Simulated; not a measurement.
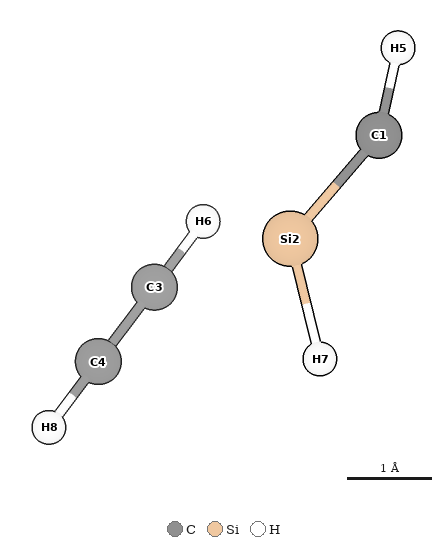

The structure as given in the input (ball-and-stick view, seen at a tilt; atoms are numbered from 1 in the order of the input).

# C$_{3}$H$_{4}$Si: single-point calculation

System: C$_{3}$H$_{4}$Si.
Method: RKS PBE-D4/def2-TZVPP.

The geometry comes from this level: PBE0-D4/def2-TZVP.

Input:
```yaml
crystal:
  periodic: [false, false, false]
  atoms:
    - {symbol: C, position_ang: [-0.552900, 2.620412, -1.431652]}
    - {symbol: Si, position_ang: [-0.971187, 1.040680, -1.427002]}
    - {symbol: C, position_ang: [0.542305, -0.537803, 0.782882]}
    - {symbol: C, position_ang: [0.066999, -1.608737, 0.527537]}
    - {symbol: H, position_ang: [0.152254, 3.418051, -1.602326]}
    - {symbol: H, position_ang: [0.979555, 0.401633, 1.031643]}
    - {symbol: H, position_ang: [-2.260457, 0.487492, -0.958222]}
    - {symbol: H, position_ang: [-0.360556, -2.555211, 0.291071]}
basis:
  gaussian: {orbitals: def2-TZVPP}
hamiltonian: {xc: pbe, dispersion: d4}
```

Launched with:
```bash
dft run in.yaml --threads 2 --pin off --events-out ev --progress --plain --max-ram 4352MiB
```

What the program printed:
```
Functional definition: PBE
  name "PBE"
  cite "Perdew, Burke & Ernzerhof, Phys. Rev. Lett. 77, 3865 (1996) doi:10.1103/PhysRevLett.77.3865"
  parent pbe
  parameter kappa = 0.804
  parameter beta = 0.06672455060314922
  exchange = pbe_x(kappa = kappa, mu = beta*pi^2/3)
  correlation = pbe_c(beta = beta)
1064 factors; their error is unknown
mean field evaluation 1: about -11014.4687 eV, gradient 9.8e1 eV
mean field evaluation 2: about -10920.1563 eV, gradient 1.6e2 eV
mean field evaluation 4: about -11024.6992 eV, gradient 6.7e1 eV
mean field evaluation 8: about -11040.3583 eV, gradient 1.1e0 eV
mean field evaluation 16: about -11040.3326 eV, gradient 3.9e-4 eV
mean field -11040.33259538 eV, -405.7247394740 hartree, gradient 4.5e-5 eV, S^2 0.000000; 0 other end points of the search recorded, 0 dependent functions left out
reference -11040.33263668 eV, -405.7247409916 hartree; 18, 18 occupied and 173, 173 virtual orbitals, 1064 factors
Total energy: -11040.47769104 eV, -405.7300716411 hartree
```

Key numbers:

| quantity | value |
| --- | --- |
| outcome | converged |
| total energy | −11040.4777 eV |
| mean-field energy | −11040.3326 eV |
| dispersion energy | −0.1451 eV |
| SCF solution under orbital rotations | stable |
| hardware | 2 threads of Arm Neoverse V1, 23 GiB of memory available, shared host |
| wall time | 1.9 s (CPU time 3.5 s) |
| peak memory | 0.18 GiB |
